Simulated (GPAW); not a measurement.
# The Cu K edge of CuAu with and without a core hole

CuAu, tetragonal, space group P4/mmm (No. 123), a = 2.811 Å and c = 3.685 Å. Nearest to the absorbing atom are eight Au at 2.71 Å and four Cu at 2.81 Å. GPAW gave the spectrum, with LDA and dipole transitions into the empty bands. Each line is drawn as a Gaussian of 1.55 eV full width that widens to 3.5 eV at 25 eV.

Both curves are for the same site and scaled to the same mean over the first 20 eV, so a change of the whole doesn't show. Each counts energy from its own Fermi level.

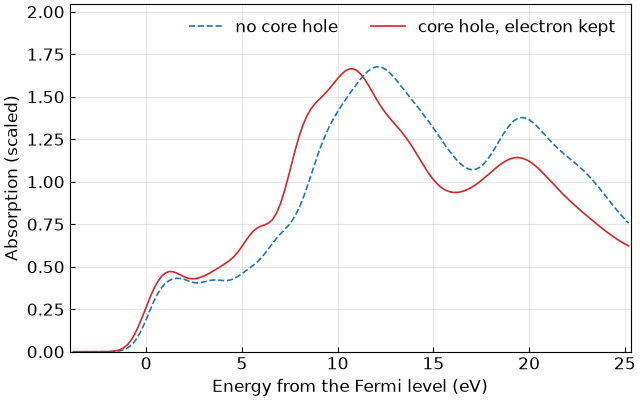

With the hole, the first 6 eV of the scaled curve hold 20 % more weight than without it. Point by point the curves differ by up to 26 % of the greatest height. A core hole attracts the excited electron and pulls the empty states of its atom down. A strong maximum moves from 12.1 to 10.7 eV. The cell is small for a core hole: its images are 6.7 Å away.

Unless a measurement is named, the values are calculated.

Run times and hardware (GPAW, LDA, CuAu, cutoff 430 eV), all on 4 MPI ranks of Arm Neoverse V2, shared host:

| run | atoms | k-mesh | spectrum's k-mesh | empty bands | core hole | wall time |
| --- | --- | --- | --- | --- | --- | --- |
| SCF | 2 | 9×9×7 | – | – | – | 8.8 s |
| core-level spectrum | 2 | 12×12×9 | 9×9×7 | 21 | – | 16 s |
| core-level spectrum | 16 | 5×5×5 | 5×5×5 | 141 | XCH | 9.5 min |
